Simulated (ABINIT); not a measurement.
**Geometry relaxation of MnI₂ (part 1 of 3)**

The run: geometry relaxation of MnI₂ (P-3m1, 3 atoms in the cell). Method and program: Kohn-Sham DFT of a periodic cell, LDA, JTH PAW LDA v2.0, spin-polarised (ABINIT 10.8.3).

The structure derives from an entry of the Crystallography Open Database.

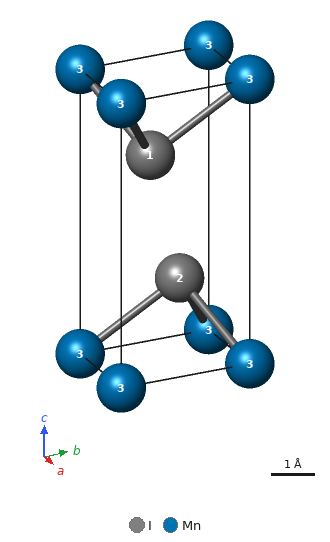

*The starting structure (ball-and-stick view of the cell of the calculation, seen slightly off an axis; atoms are numbered from 1 in the order of the input). An atom can appear more than once, as a periodic image.*

Near neighbours in the periodic cell (some may lie outside the picture): I has 3 Mn at 2.95 Å; Mn has 6 I at 2.95 Å.

### The input
```
# Pseudopotentials
pp_dirpath "./"
pseudos "I.LDA_PW-JTH.xml, Mn.LDA_PW-JTH.xml"

# Structure
acell 3*1.0
rprim
     7.8612606784     0.0000000000     0.0000000000
    -3.9306303392     6.8080514532     0.0000000000
     0.0000000000     0.0000000000    12.8879321699
ntypat 2
znucl 53 25
natom 3
typat 1 1 2
xred
     0.6666666667     0.3333333333     0.7500000000
     0.3333333333     0.6666666667     0.2500000000
     0.0000000000     0.0000000000     0.0000000000
chkprim 0
chksymtnons 0
tolsym 1.0e-6

# Plane-wave basis
ecut 26.0
pawecutdg 48.0

# k points
kptopt 1
ngkpt 4 4 2
nshiftk 1
shiftk 0.0 0.0 0.0

# Exchange and correlation
ixc 7

# Bands and occupations
nband 20
occopt 3
tsmear 0.05 eV

# Spin
nsppol 2
spinat
     0.0000000000     0.0000000000     0.0000000000
     0.0000000000     0.0000000000     0.0000000000
     0.0000000000     0.0000000000     4.0000000000

# SCF cycle
nstep 100
tolvrs 1.0e-9

# Output
iomode 3
prtwf 0
prtden 0
prteig 0
prtebands 0
enunit 2

# Relaxation
ionmov 22
ntime 60
tolmxf 0.0005
optcell 2
dilatmx 1.08
ecutsm 0.5
```

Launch command:
```bash
mpirun --bind-to none -np 4 abinit run.abi > log 2>&1
```

### Output
```
.Version 10.8.3 of ABINIT
 Symmetries : space group P-3 m 1 (#164); Bravais hP (primitive hexag.)
================================================================================
 Values of the parameters that define the memory need of the present run
     intxc =       0    ionmov =      22      iscf =      17    lmnmax =      18
     lnmax =       6     mgfft =      64  mpssoang =       3    mqgrid =    4342
     natom =       3  nloc_mem =       2    nspden =       2   nspinor =       1
    nsppol =       2      nsym =      12    n1xccc =       1    ntypat =       2
    occopt =       3   xclevel =       1
       mpw =        5503          nfft =      102400          nkpt =           8
Pmy_natom=         1
 PAW method is used; the additional fine FFT grid is defined by:
   mgfftf=        90    nfftf =    262440
================================================================================
================================================================================

--------------------------------------------------------------------------------
------------- Echo of variables that govern the present computation ------------
--------------------------------------------------------------------------------
 -outvars: echo values of preprocessed input variables --------
            acell      1.0000000000E+00  1.0000000000E+00  1.0000000000E+00 Bohr
              amu      1.26904470E+02  5.49380500E+01
          chkprim           0
      chksymtnons           0
          dilatmx      1.08000000E+00
             ecut      2.60000000E+01 Hartree
           ecutsm      5.00000000E-01 Hartree
           enunit           2
           ionmov          22
              ixc           7
         kptrlatt        4    0    0      0    4    0      0    0    2
          kptrlen      2.57758643E+01
            natom           3
            nband          20
            ngfft          40      40      64
          ngfftdg          54      54      90
             nkpt           8
           nspden           2
           nsppol           2
            nstep         100
             nsym          12
            ntime          60
           ntypat           2
           occopt           3
          optcell           2
        pawecutdg      4.80000000E+01 Hartree
           prtden           0
        prtebands           0
           prteig           0
            prtwf           0
            rprim      7.8612606784E+00  0.0000000000E+00  0.0000000000E+00
                      -3.9306303392E+00  6.8080514532E+00  0.0000000000E+00
                       0.0000000000E+00  0.0000000000E+00  1.2887932170E+01
          spgroup         164
           spinat      0.0000000000E+00  0.0000000000E+00  0.0000000000E+00
                       0.0000000000E+00  0.0000000000E+00  0.0000000000E+00
                       0.0000000000E+00  0.0000000000E+00  4.0000000000E+00
           tolmxf      5.00000000E-04
           tolsym      1.00000000E-06
           tolvrs      1.00000000E-09
           tsmear      1.83746611E-03 Hartree
            typat      1  1  2
           useylm           1
           xangst      2.0799999986E+00  1.2008885591E+00  5.1149999965E+00
                       1.3585001123E-18  2.4017771182E+00  1.7049999988E+00
                       0.0000000000E+00  0.0000000000E+00  0.0000000000E+00
            xcart      3.9306303392E+00  2.2693504844E+00  9.6659491274E+00
                       2.5671931544E-18  4.5387009688E+00  3.2219830425E+00
                       0.0000000000E+00  0.0000000000E+00  0.0000000000E+00
             xred      6.6666666667E-01  3.3333333333E-01  7.5000000000E-01
                       3.3333333333E-01  6.6666666667E-01  2.5000000000E-01
                       0.0000000000E+00  0.0000000000E+00  0.0000000000E+00
            znucl       53.00000   25.00000

================================================================================

 chkinp: Checking input parameters for consistency.

================================================================================
== DATASET  1 ==================================================================

--- !DatasetInfo
iteration_state: {dtset: 1, }
dimensions: {natom: 3, nkpt: 8, mband: 20, nsppol: 2, nspinor: 1, nspden: 2, mpw: 5503, }
cutoff_energies: {ecut:  26.0, pawecutdg:  48.0, }
electrons: {nelect:   2.90000000E+01, charge:   0.00000000E+00, occopt:   3.00000000E+00, tsmear:   1.83746611E-03, }
meta: {optdriver: 0, ionmov: 22, optcell: 2, iscf: 17, paral_kgb: 0, }
...

 Exchange-correlation functional for the present dataset will be:
  LDA: Perdew-Wang 92 LSD fit to Ceperley-Alder data - ixc=7
  J.P.Perdew and Y.Wang, PRB 45, 13244 (1992)

 Real(R)+Recip(G) space primitive vectors, cartesian coordinates (Bohr,Bohr^-1):
 R(1)=  7.8612607  0.0000000  0.0000000  G(1)=  0.1272061  0.0734425  0.0000000
 R(2)= -3.9306303  6.8080515  0.0000000  G(2)=  0.0000000  0.1468849  0.0000000
 R(3)=  0.0000000  0.0000000 12.8879322  G(3)=  0.0000000  0.0000000  0.0775920
 Unit cell volume ucvol=  6.8976042E+02 bohr^3
 Angles (23,13,12)=  9.00000000E+01  9.00000000E+01  1.20000000E+02 degrees

 Coarse grid specifications (used for wave-functions):

 getcut: wavevector=  0.0000  0.0000  0.0000  ngfft=  40  40  64
         ecut(hartree)=     30.326   => boxcut(ratio)=   2.00319

 Fine grid specifications (used for densities):

 getcut: wavevector=  0.0000  0.0000  0.0000  ngfft=  54  54  90
         ecut(hartree)=     55.987   => boxcut(ratio)=   2.03982

--- Pseudopotential description ------------------------------------------------
- pspini: atom type   1  psp file is ./I.LDA_PW-JTH.xml
 Pseudopotential format is: paw10
 basis_size (lnmax)=  4 (lmn_size=  8), orbitals=   0   0   1   1
 Spheres core radius: rc_sph= 2.30022271
 Shapefunction is SIN type: shapef(r)=[sin(pi*r/rshp)/(pi*r/rshp)]**2
 Radius for shape functions =  2.10879093
 Compensation charge density is not taken into account in XC energy/potential

- pspini: atom type   2  psp file is ./Mn.LDA_PW-JTH.xml
 Pseudopotential format is: paw10
 basis_size (lnmax)=  6 (lmn_size= 18), orbitals=   0   0   1   1   2   2
 Spheres core radius: rc_sph= 2.11191681
 Shapefunction is SIN type: shapef(r)=[sin(pi*r/rshp)/(pi*r/rshp)]**2
 Radius for shape functions =  1.80270168
 Compensation charge density is not taken into account in XC energy/potential

   5.60454726E+03                                ecore*ucvol(ha*bohr**3)
--------------------------------------------------------------------------------

================================================================================

=== [ionmov=22] Limited-memory Broyden-Fletcher-Goldfarb-Shanno method
================================================================================

--- Iteration: ( 1/60) Internal Cycle: (1/1)
--------------------------------------------------------------------------------

---SELF-CONSISTENT-FIELD CONVERGENCE--------------------------------------------

--- !BeginCycle
iteration_state: {dtset: 1, itime: 1, icycle: 1, }
solver: {iscf: 17, nstep: 100, nline: 4, wfoptalg: 10, }
tolerances: {tolvrs: 1.00E-09, }
...

     iter   Etot(hartree)      deltaE(h)  residm     nres2   difmagsph maxmagsph
 ETOT  1  -126.73085555982    -1.267E+02 8.498E+00 5.467E+02 1.042E+00 1.042E+00
 ETOT  2  -131.95923416260    -5.228E+00 1.301E-01 1.963E+03 9.629E-01 1.133E-01
 ETOT  3  -128.49097377132     3.468E+00 7.399E-02 8.770E+01 1.947E+00 2.026E+00
 ETOT  4  -128.48582439073     5.149E-03 3.030E-02 2.438E+01 2.129E+00 4.154E+00
 ETOT  5  -128.49287317453    -7.049E-03 1.092E-02 2.693E+01 1.608E-01 3.994E+00
 ETOT  6  -128.50508910624    -1.222E-02 1.121E-02 2.325E+01 1.614E-01 3.832E+00
 ETOT  7  -128.50809966421    -3.011E-03 2.910E-03 1.287E+01 2.228E-01 4.055E+00
 ETOT  8  -128.51059630795    -2.497E-03 1.448E-04 1.037E+01 1.340E-02 4.068E+00
 ETOT  9  -128.51124745511    -6.511E-04 2.648E-04 2.854E+00 8.204E-02 4.151E+00
 ETOT 10  -128.51018140985     1.066E-03 5.709E-04 7.196E-02 7.464E-02 4.225E+00
 ETOT 11  -128.51034933960    -1.679E-04 4.582E-05 1.720E-02 6.003E-03 4.229E+00
 ETOT 12  -128.51055198751    -2.026E-04 6.905E-06 1.769E-02 4.211E-03 4.231E+00
 ETOT 13  -128.51059694326    -4.496E-05 8.381E-06 5.102E-03 7.713E-04 4.230E+00
 ETOT 14  -128.51064865009    -5.171E-05 2.306E-06 2.129E-03 2.247E-04 4.230E+00
 ETOT 15  -128.51068470019    -3.605E-05 1.072E-05 6.183E-04 1.427E-03 4.232E+00
 ETOT 16  -128.51069880542    -1.411E-05 7.893E-06 1.553E-04 2.072E-04 4.232E+00
 ETOT 17  -128.51069956342    -7.580E-07 1.292E-05 3.406E-05 2.506E-04 4.232E+00
 ETOT 18  -128.51070042221    -8.588E-07 8.990E-06 2.138E-06 1.540E-04 4.232E+00
 ETOT 19  -128.51070046078    -3.857E-08 1.319E-05 8.922E-08 4.971E-05 4.232E+00
 ETOT 20  -128.51070046200    -1.221E-09 8.490E-06 1.988E-08 4.233E-06 4.232E+00
 ETOT 21  -128.51070046218    -1.791E-10 1.220E-05 3.758E-09 8.113E-07 4.232E+00
 ETOT 22  -128.51070046224    -5.906E-11 7.854E-06 4.726E-10 1.285E-06 4.232E+00

 At SCF step   22       nres2   =  4.73E-10 < tolvrs=  1.00E-09 =>converged.

 Cartesian components of stress tensor (hartree/bohr^3)
  sigma(1 1)=  1.22744045E-04  sigma(3 2)=  0.00000000E+00
  sigma(2 2)=  1.22744045E-04  sigma(3 1)=  0.00000000E+00
  sigma(3 3)=  1.33523662E-04  sigma(2 1)=  0.00000000E+00

--- !ResultsGS
iteration_state: {dtset: 1, itime: 1, icycle: 1, }
comment   : Summary of ground state results
lattice_vectors:
- [  7.8612607,   0.0000000,   0.0000000, ]
- [ -3.9306303,   6.8080515,   0.0000000, ]
- [  0.0000000,   0.0000000,  12.8879322, ]
lattice_lengths: [   7.86126,    7.86126,   12.88793, ]
lattice_angles: [ 90.000,  90.000, 120.000, ] # degrees, (23, 13, 12)
lattice_volume:   6.8976042E+02
convergence: {deltae: -5.906E-11, res2:  4.726E-10, residm:  7.854E-06, diffor: null, }
etotal    :  -1.28510700E+02
entropy   :   0.00000000E+00
fermie    :  -8.80262456E-02
cartesian_stress_tensor: # hartree/bohr^3
- [  1.22744045E-04,   0.00000000E+00,   0.00000000E+00, ]
- [  0.00000000E+00,   1.22744045E-04,   0.00000000E+00, ]
- [  0.00000000E+00,   0.00000000E+00,   1.33523662E-04, ]
pressure_GPa:  -3.7170E+00
xred      :
- [  6.6667E-01,   3.3333E-01,   7.5000E-01,  I]
- [  3.3333E-01,   6.6667E-01,   2.5000E-01,  I]
- [  0.0000E+00,   0.0000E+00,   0.0000E+00, Mn]
cartesian_forces: # hartree/bohr
- [  1.02756237E-28,  -1.12060867E-28,   1.23839045E-02, ]
- [ -6.85041581E-29,   1.05469051E-28,  -1.23839045E-02, ]
- [ -3.42520791E-29,   6.59181569E-30,   1.15648232E-18, ]
force_length_stats: {min:   1.15648232E-18, max:   1.23839045E-02, mean:   8.25593632E-03, }
...

 Integrated electronic and magnetization densities in atomic spheres:
 ------------------------------------------------------------------------------------------------------------
 Radius=ratsph(iatom), smearing ratsm=  0.0000. Diff(up-dn)=approximate z local magnetic moment.
    Atom    Radius    up_density   dn_density  Total(up+dn)  Diff(up-dn)
    1  I   2.30022     2.043464     1.951002      3.994466     0.092462
    2  I   2.30022     2.043464     1.951002      3.994466     0.092462
    3 Mn   2.11192     8.588791     4.356956     12.945747     4.231836
 ------------------------------------------------------------------------------------------------------------
  Sum:                12.675719     8.258960     20.934678     4.416759
 Total magnetization (from the atomic spheres):                4.416759
 Total magnetization (exact up - dn):                          4.999957

---OUTPUT-----------------------------------------------------------------------
```

Run time: the LDA cell relaxation behind this (3 atoms in its input) took 64 s on 4 MPI ranks of Arm Neoverse V2. The host was shared with other jobs, which can slow a run.
